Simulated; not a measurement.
# InGaP2: moving one atom along a line

Aim: for InGaP2, measure how stiffly atom 2 (Ga) is held.

Program: an electronic-structure code. Level of theory: DFT r2SCAN, scalar-relativistic, plane waves, PAW. These are calculated values, not measurements.

**1. The starting structure**

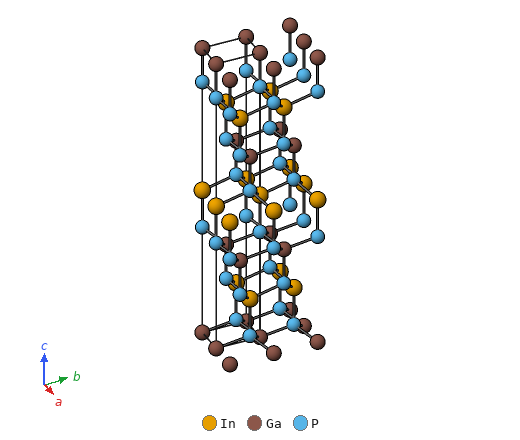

Start, viewed slightly off an axis; indium amber, gallium brown, phosphorus blue. 2×2×1 cells are drawn. Atoms on the faces are drawn again on the opposite ones. The cell drawn here is the conventional one.

Structure file:

```xyz
4
Lattice="2.0274 1.1705 6.6343 -2.0274 1.1705 6.6343 0.0000 -2.3410 6.6343" Properties=species:S:1:pos:R:3 pbc="T T T"
In    0.0000    0.0000    9.9564
Ga    0.0000    0.0000    0.0044
P     0.0000    0.0000    2.3799
P     0.0000    0.0000   12.5381
```

It goes back to an entry of the Materials Project, which need not be the stable form.

No relaxation comes first: the listed cell is the starting point.

**2. The reference cell**

The reference gives a free energy of -10922.0414 eV, pressure -1.94 GPa, largest force 0.049 eV/Å and gap on the mesh 0.95 eV. It was computed beforehand with the settings of the runs below.

**3. The scan: moving one atom along a line**

Atom 2 (Ga) is moved by x along the Cartesian unit vector (1.000, 0.000, 0.000); the cell and all other atoms stay fixed. Forces below are components along that vector, summed over the moved atoms. In a periodic cell its images move with it.

**4. x = -0.200 Å**

input.yaml

```yaml
crystal:
  lattice:
    - [2.0273717651, 1.1705036343, 6.6343427726]
    - [-2.0273717651, 1.1705036343, 6.6343427726]
    - [0.0, -2.3410072687, 6.6343427726]
  atoms:
    - { symbol: In, position: [0.500247, 0.500247, 0.500247] }
    - { symbol: Ga, position: [-0.0491059446, 0.0495439446, 0.000219] }
    - { symbol: P, position: [0.119575, 0.119575, 0.119575] }
    - { symbol: P, position: [0.629958, 0.629958, 0.629958] }
basis:
  ecutwfc: 500
kpoints:
  mp_grid: { grid: [12, 12, 12] }
hamiltonian:
  xc: r2scan
scf:
  occupations: { method: gaussian, width: 0.05 }
output:
  forces: true
  stress: true
  eigenvalues: true
```

Run with:

```
dft run input.yaml --threads 2 --pin off --max-ram 5120MiB --backend cpu --events-out ev --progress --plain --runs-dir out
```

The program printed, shortened:

```text
Warning: RAYON_NUM_THREADS=2 ignored (pool sized by the plan → 2); use --threads N
[...]
Pseudopotentials: kind: paw
Pseudopotential: In, paw, valence charge 13, recommended cutoff 500 eV (meta_gga), In.paw
Pseudopotential: Ga, paw, valence charge 13, recommended cutoff 500 eV (meta_gga), Ga.paw
Pseudopotential: P, paw, valence charge 5, recommended cutoff 500 eV (meta_gga), P.paw
Functional definition: r2SCAN
[...]
Crystal: 4 atoms, lattice volume = 94.462 Å³
Basis set: ecut = 500 eV, 2437 PW (Γ), FFT grids on a1−a3, a2−a3, a3, exchange–correlation on 120×120×216 points (64 copies of the dense FFT grid, shifted against one another)
Bands: 22, of which v1, the nominal top of the filled ones, is band 18 counted from 1 (17 counted from 0)
Symmetry: 1 space group operations
Space group: P1 (ITA 1), of the structure as read, at distance tolerance 4.6e-5 Å
k-points: 868 of 1728 (time reversal used)
[...]
SCF iter   1: F=—  HF=-10921.885604 eV  |F-HF|=—  |Δ(HF+E_count)|=         —  Δρ=7.67e-3  dr2=3.82e-2  dr2_τ=1.70e-2  ethr=1.77e-3  ⟨swp⟩=6.3  Hψ=101581  notcnv=0
[...]
SCF iter   7: F=-10921.896903 eV  HF=-10921.896903 eV  |F-HF|=8.89e-9  |Δ(HF+E_count)|=   1.74e-7  Δρ=5.22e-6  dr2=2.87e-8  dr2_τ=1.94e-9  ethr=2.78e-10  ⟨swp⟩=8.4  Hψ=104532  notcnv=0
[...]
SCF converged after 7 iterations
Free energy (F): -10921.896903 eV
[...]
E sigma→0 (E₀):  -10921.896903 eV
Fermi energy:    7.021467 eV
[...]
--- Forces (eV/Å), atoms counted from 1 ---
  atom   1  In     0.03121654    -0.01060630     0.04303030
  atom   2  Ga     1.46342461    -0.31475711     0.29593255
  atom   3  P     -0.11575901     0.00574421    -0.09285192
  atom   4  P     -1.37889641     0.31962203    -0.24612444
[...]
--- Stress (GPa, compression-positive) ---
       -0.818467      -0.954917       0.762020
       -0.954917      -1.524362      -0.382305
        0.762021      -0.382305      -1.893837
  P = ⅓ Tr σ = -1.4122 GPa (-14.122 kbar)
--- Band table (eV; the first three rows and the last of 868) ---
  k-point 0: bands = ["-8.7678", "-8.7190", "-8.6936", "-8.6364", "-8.6249", "-8.2739", "-8.2159", "-8.2145", "-8.0647", "-8.0547", "-5.8438", "-3.9845", "0.2160", "4.8297", "5.5946", "6.2225", "6.4211", "6.6099", "7.4330", "8.4317", "10.1924", "10.6269"]
[...]
```

It took 6.2 min on 2 threads of Intel Xeon at 2.50GHz (Skylake/Cascade Lake), shared host; peak memory 2 GiB.

**5. At x = 0.150 Å**

Changes to input.yaml since step 4:

```diff
@@ -7,3 +7,3 @@
     - { symbol: In, position: [0.500247, 0.500247, 0.500247] }
-    - { symbol: Ga, position: [-0.0491059446, 0.0495439446, 0.000219] }
+    - { symbol: Ga, position: [0.0372127085, -0.0367747085, 0.000219] }
     - { symbol: P, position: [0.119575, 0.119575, 0.119575] }
```

Run with:

```
dft run input.yaml --threads 2 --pin off --max-ram 5120MiB --backend cpu --events-out ev --progress --plain --runs-dir out
```

The program printed, shortened:

```text
[...]
SCF converged after 7 iterations
Free energy (F): -10921.960566 eV
[...]
E sigma→0 (E₀):  -10921.960566 eV
Fermi energy:    6.996000 eV
[...]
--- Forces (eV/Å), atoms counted from 1 ---
  atom   1  In    -0.02362257    -0.00598888     0.03835392
  atom   2  Ga    -1.08517030    -0.17551618     0.18573415
  atom   3  P      0.08546726     0.00329506    -0.06543324
  atom   4  P      1.02333765     0.17821205    -0.15866872
[...]
--- Stress (GPa, compression-positive) ---
       -1.313016       0.680225      -0.556514
        0.680225      -1.717120      -0.213118
       -0.556514      -0.213118      -1.901386
  P = ⅓ Tr σ = -1.6438 GPa (-16.438 kbar)
--- Band table (eV; the first three rows and the last of 868) ---
  k-point 0: bands = ["-8.7375", "-8.6863", "-8.6683", "-8.6087", "-8.5998", "-8.2702", "-8.2122", "-8.2112", "-8.0599", "-8.0523", "-5.8412", "-3.9760", "0.2153", "4.9361", "5.5204", "6.2492", "6.4208", "6.5700", "7.4220", "8.4414", "10.2833", "10.6389"]
[...]
```

Wall time 6.2 min (2 threads of Intel Xeon at 2.50GHz (Skylake/Cascade Lake), shared host); peak memory 2 GiB.

**6. x = -0.100 Å**

Changes to input.yaml since step 5:

```diff
@@ -7,3 +7,3 @@
     - { symbol: In, position: [0.500247, 0.500247, 0.500247] }
-    - { symbol: Ga, position: [0.0372127085, -0.0367747085, 0.000219] }
+    - { symbol: Ga, position: [-0.0244434723, 0.0248814723, 0.000219] }
     - { symbol: P, position: [0.119575, 0.119575, 0.119575] }
```

Run with:

```
dft run input.yaml --threads 2 --pin off --max-ram 5120MiB --backend cpu --events-out ev --progress --plain --runs-dir out
```

The program printed, shortened:

```text
Warning: RAYON_NUM_THREADS=2 ignored (pool sized by the plan → 2); use --threads N
[...]
[... 5 set-up lines as earlier in the session ...]
[...]
Crystal: 4 atoms, lattice volume = 94.462 Å³
Basis set: ecut = 500 eV, 2437 PW (Γ), FFT grids on a1−a3, a2−a3, a3, exchange–correlation on 120×120×216 points (64 copies of the dense FFT grid, shifted against one another)
Bands: 22, of which v1, the nominal top of the filled ones, is band 18 counted from 1 (17 counted from 0)
[... 2 set-up lines as earlier in the session ...]
k-points: 868 of 1728 (time reversal used)
[...]
SCF iter   1: F=—  HF=-10921.994548 eV  |F-HF|=—  |Δ(HF+E_count)|=         —  Δρ=7.69e-3  dr2=3.92e-2  dr2_τ=1.68e-2  ethr=1.77e-3  ⟨swp⟩=6.3  Hψ=101616  notcnv=0
[...]
SCF iter   7: F=-10922.005597 eV  HF=-10922.005597 eV  |F-HF|=7.58e-9  |Δ(HF+E_count)|=   1.57e-7  Δρ=5.34e-6  dr2=3.09e-8  dr2_τ=2.11e-9  ethr=2.78e-10  ⟨swp⟩=8.4  Hψ=104218  notcnv=0
[...]
SCF converged after 7 iterations
Free energy (F): -10922.005597 eV
[...]
E sigma→0 (E₀):  -10922.005597 eV
Fermi energy:    6.972017 eV
[...]
--- Forces (eV/Å), atoms counted from 1 ---
  atom   1  In     0.01585010    -0.00266894     0.03487088
  atom   2  Ga     0.71751824    -0.07751923     0.10769859
  atom   3  P     -0.05631972     0.00148594    -0.04539465
  atom   4  P     -0.67705725     0.07870427    -0.09718937
[...]
--- Stress (GPa, compression-positive) ---
       -1.668461      -0.436384       0.363912
       -0.436384      -1.850269      -0.094107
        0.363912      -0.094107      -1.903774
  P = ⅓ Tr σ = -1.8075 GPa (-18.075 kbar)
--- Band table (eV; the first three rows and the last of 868) ---
[... band rows left out ...]
[...]
```

Wall time 6.8 min (2 threads of Intel Xeon at 2.50GHz (Skylake/Cascade Lake), shared host); peak memory 2 GiB.

**7. x = 0.050 Å**

Changes to input.yaml since step 6:

```diff
@@ -7,3 +7,3 @@
     - { symbol: In, position: [0.500247, 0.500247, 0.500247] }
-    - { symbol: Ga, position: [-0.0244434723, 0.0248814723, 0.000219] }
+    - { symbol: Ga, position: [0.0125502362, -0.0121122362, 0.000219] }
     - { symbol: P, position: [0.119575, 0.119575, 0.119575] }
@@ -22 +22,5 @@
   eigenvalues: true
+  write_density: true
+  write_potential: true
+  elf: true
+  volumetric_format: npy
```

Run with:

```
dft run input.yaml --threads 2 --pin off --max-ram 5120MiB --backend cpu --events-out ev --progress --plain --runs-dir out
```

The program printed:

```text
Warning: RAYON_NUM_THREADS=2 ignored (pool sized by the plan → 2); use --threads N
basis.fft_grid_basis auto: the FFT boxes are laid along the combinations [[1, -1, 0], [0, 1, 0], [0, -1, 1]] of the cell's own vectors, 4.055, 7.035 and 4.055 Å long. The dense box has 30×54×30 points. Along the cell's own vectors, as sized, it would have 54×54×54, 3.24 times as many. basis.fft_grid_basis: typed keeps the cell's own vectors: state it where this run's energies or levels are differenced outside the engine with another run's, or held beside a run that keeps those vectors. Those combinations have planes normal to reciprocal vector 3, as the cell's own vectors have. Each planar average written beside output.write_density, output.write_potential has a row for each plane of the box: 30. The volumetric files lie along those combinations, not along the cell's own vectors: a cube or XSF file states them, and fields.json those of NumPy files.
Engine: dft, x86_64-unknown-linux-gnu
[... 5 set-up lines as earlier in the session ...]
  parameter k0 = 0.174
  parameter k1 = 0.065
  parameter a1 = 4.9479
  exchange = r2scan_x(k0 = k0, k1 = k1, a1 = a1)
  correlation = r2scan_c
Crystal: 4 atoms, lattice volume = 94.462 Å³
Basis set: ecut = 500 eV, 2437 PW (Γ), FFT grids on a1−a2, a2, −a2+a3, exchange–correlation on 120×216×120 points (64 copies of the dense FFT grid, shifted against one another)
Bands: 22, of which v1, the nominal top of the filled ones, is band 18 counted from 1 (17 counted from 0)
[... 2 set-up lines as earlier in the session ...]
k-points: 868 of 1728 (time reversal used)
Non-local potential: In, projectors of the file, l = 0: 2, l = 1: 2, l = 2: 2, l = 3: 2
Non-local potential: Ga, projectors of the file, l = 0: 2, l = 1: 2, l = 2: 3, l = 3: 1
Non-local potential: P, projectors of the file, l = 0: 2, l = 1: 2, l = 2: 2
PAW form: soft (Blöchl's): semilocal exchange-correlation on the pseudo side does not see the compensation charge
PAW frozen core: In, regenerated for the run's functional (the file was generated under x = pbe(κ = 0.804, μ = 0.2195149727645171), c = pbe(β = 0.06672455060314922))
PAW frozen core: Ga, regenerated for the run's functional (the file was generated under x = pbe(κ = 0.804, μ = 0.2195149727645171), c = pbe(β = 0.06672455060314922))
PAW frozen core: P, regenerated for the run's functional (the file was generated under x = pbe(κ = 0.804, μ = 0.2195149727645171), c = pbe(β = 0.06672455060314922))
PAW one-centre angular grid: In, 590 points (default); XC on 289 of its mesh's 2783 points in the sphere
PAW one-centre angular grid: Ga, 590 points (default); XC on 160 Gauss nodes
PAW one-centre angular grid: P, 302 points (default); XC on 160 Gauss nodes
Initial density: superposition of atomic densities (neutral atoms: chi_scale 0, normalization atom), corrected by the library's trained network
Initial wavefunctions: pseudopotential atomic-orbital guess
Functional: x = r2scan, c = r2scan; τ floored in thin density (d = 2e-4 eV/Å³)
SCF iter   1: F=—  HF=-10922.021457 eV  |F-HF|=—  |Δ(HF+E_count)|=         —  Δρ=7.71e-3  dr2=3.96e-2  dr2_τ=1.67e-2  ethr=1.77e-3  ⟨swp⟩=6.3  Hψ=101269  notcnv=0
preconditioner: auto → Resta (q_TF=auto, 2.323 Å⁻¹)  ε∞=3.6  [insulator: Δε(μ)=0.885 eV  Ē_g=14.221 eV  σ=0.050 eV  W_gap=1.00  n_scr=22 (ndim 8)  ℏωp=22.9 eV  f_vac=0.020  D(μ)=0.00/eV (n_scr^D=0)  ε∞_Penn≈3.6]
SCF iter   2: F=—  HF=-10922.032779 eV  |F-HF|=—  |Δ(HF+E_count)|=   1.13e-2  Δρ=2.32e-3  dr2=3.73e-3  dr2_τ=1.99e-4  ethr=1.10e-4  ⟨swp⟩=2.4  Hψ=45904  notcnv=0
SCF iter   3: F=—  HF=-10922.032302 eV  |F-HF|=—  |Δ(HF+E_count)|=   4.77e-4  Δρ=1.63e-3  dr2=1.41e-3  dr2_τ=2.82e-5  ethr=1.04e-5  ⟨swp⟩=2.0  Hψ=34203  notcnv=0
SCF iter   4: F=—  HF=-10922.032409 eV  |F-HF|=—  |Δ(HF+E_count)|=   1.07e-4  Δρ=3.53e-4  dr2=1.16e-4  dr2_τ=3.75e-6  ethr=3.91e-6  ⟨swp⟩=2.5  Hψ=34848  notcnv=0
SCF iter   5: F=—  HF=-10922.032435 eV  |F-HF|=—  |Δ(HF+E_count)|=   2.54e-5  Δρ=7.50e-5  dr2=6.93e-6  dr2_τ=3.49e-7  ethr=3.21e-7  ⟨swp⟩=2.8  Hψ=34914  notcnv=0
SCF iter   6: F=—  HF=-10922.032437 eV  |F-HF|=—  |Δ(HF+E_count)|=   2.09e-6  Δρ=1.81e-5  dr2=6.32e-7  dr2_τ=1.93e-8  ethr=1.93e-8  ⟨swp⟩=2.3  Hψ=30792  notcnv=0
```

Run time: 8.2 min. Hardware: 2 threads of Intel Xeon at 2.50GHz (Skylake/Cascade Lake), shared host.

Time ran out before the run ended; nothing from it is used below.

**8. Results of the scan**

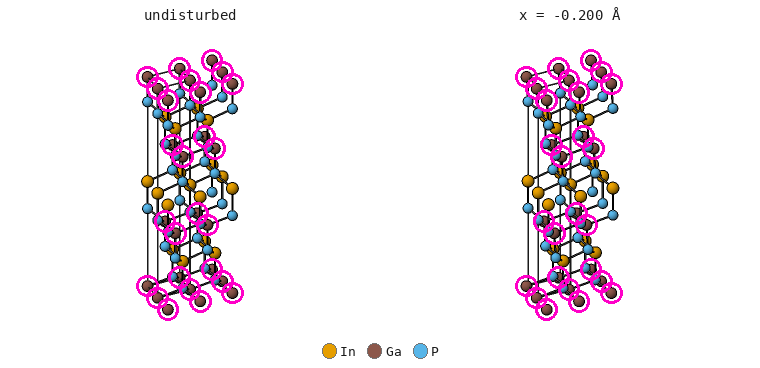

The undisturbed cell and the costliest point of the scan, at one scale, with neighbouring cells. Atom 2 and its images are ringed.

All points in order; energies are free energies above the reference cell:

| x (Å) | ΔE (meV/cell) | force on the moved atoms (eV/Å) | pressure (GPa) | gap on the mesh (eV) |
| --- | --- | --- | --- | --- |
| -0.200 | 144.5 | 1.463 | -1.4 | 0.82 |
| -0.100 | 35.8 | 0.718 | -1.8 | 0.88 |
| 0.000 | 0.0 | 0.000 | -1.9 | 0.95 |
| 0.150 | 80.8 | -1.085 | -1.6 | 0.85 |

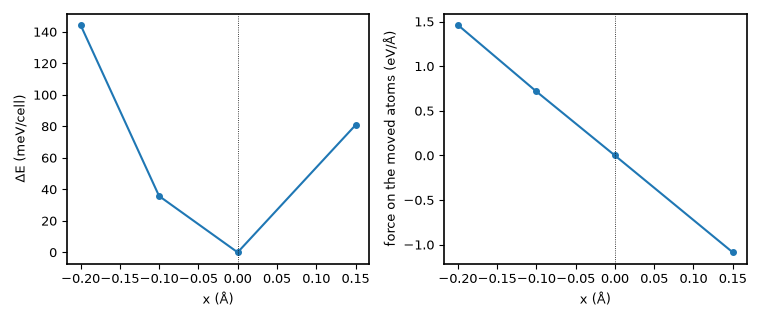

ΔE and force on the moved atoms along the scan.

**9. What came out**

| quantity | value |
| --- | --- |
| force constant along x, from the points at -0.100, 0 and 0.150 Å | 7.20 eV/Å² |

In words: Near the site the force constant is 7.20 eV/Å²; for the mass of Ga against a rigid frame that is a vibration of about 168 cm⁻¹. The step of 0.15 Å is wide, so anharmonic terms mix in. No sampled point lies below the undisturbed cell. The gap on the mesh stays between 0.82 and 0.95 eV.

Spin-orbit coupling is left out, though the cell holds In; it can move the gap.
